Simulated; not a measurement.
# AgBr: one crystal, several gaps

AgBr, cubic, space group Fm3̄m (No. 225), with a = 5.740 Å. Every run used the same cell, in the unnamed code. The cell is the measured one.

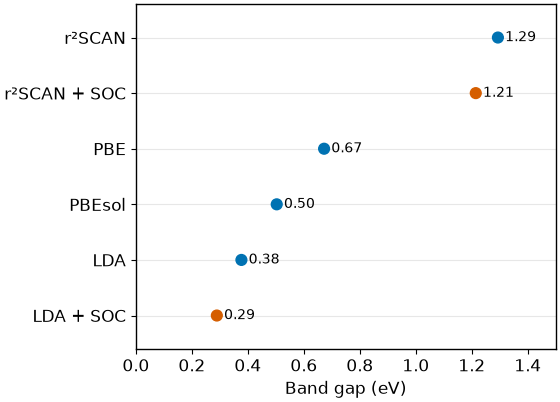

LDA + SOC gives the smallest gap, 0.29 eV, and r²SCAN the largest, 1.29 eV. Spin–orbit coupling (SOC) lowers the gap of LDA by 0.09 eV. All place the valence top at L and the conduction bottom at Γ.

Values given without a source come from calculations.

Wall times in the study that this comes from, which may hold more runs than are used here (AgBr, 2 atoms), all on 4 threads of Arm Neoverse V1, shared host:

| program | run | level | k-mesh | cutoff | dense mesh | runs | wall time |
| --- | --- | --- | --- | --- | --- | --- | --- |
| unnamed code | SCF | LDA | 6×6×6 to 10×10×10 | 420 eV to 1170.1 eV | – | 4 | 0.41 to 2.1 s each |
| unnamed code | SCF, dense-mesh levels and bands, from a saved state | LDA | 10×10×10 | 420 eV to 1170.1 eV | 16×16×16 to 20×20×20 | 3 | 2.2 to 6.8 s each |
| unnamed code | SCF and states at listed k-points, from a saved state | LDA | 10×10×10 | 420 eV to 1170.1 eV | – | 3 | 1.9 to 6.6 s each |
| BoltzTraP2 | BoltzTraP2 interpolation and integration | LDA | – | – | 20×20×20 | 1 | 7.3 s |
| unnamed code | SCF and states at listed k-points | LDA | 8×8×8 | 420 eV | – | 12 | 0.75 to 1.2 s each |
| unnamed code | DFPT phonons | LDA | 10×10×10 | 420 eV | – | 1 | 22 s |
| unnamed code | SCF | LDA, spin-orbit | 10×10×10 | 420 eV | – | 1 | 3.9 s |
| unnamed code | SCF, dense-mesh levels and bands, from a saved state | LDA, spin-orbit | 10×10×10 | 420 eV | 14×14×14 | 1 | 15 s |
| unnamed code | SCF and states at listed k-points, from a saved state | LDA, spin-orbit | 10×10×10 | 420 eV | – | 1 | 17 s |
| unnamed code | SCF and states at listed k-points | LDA, spin-orbit | 8×8×8 | 420 eV | – | 6 | 4 to 8.4 s each |
| unnamed code | cell relaxation | LDA | 10×10×10 | 420 eV | – | 1 | 3.8 s |
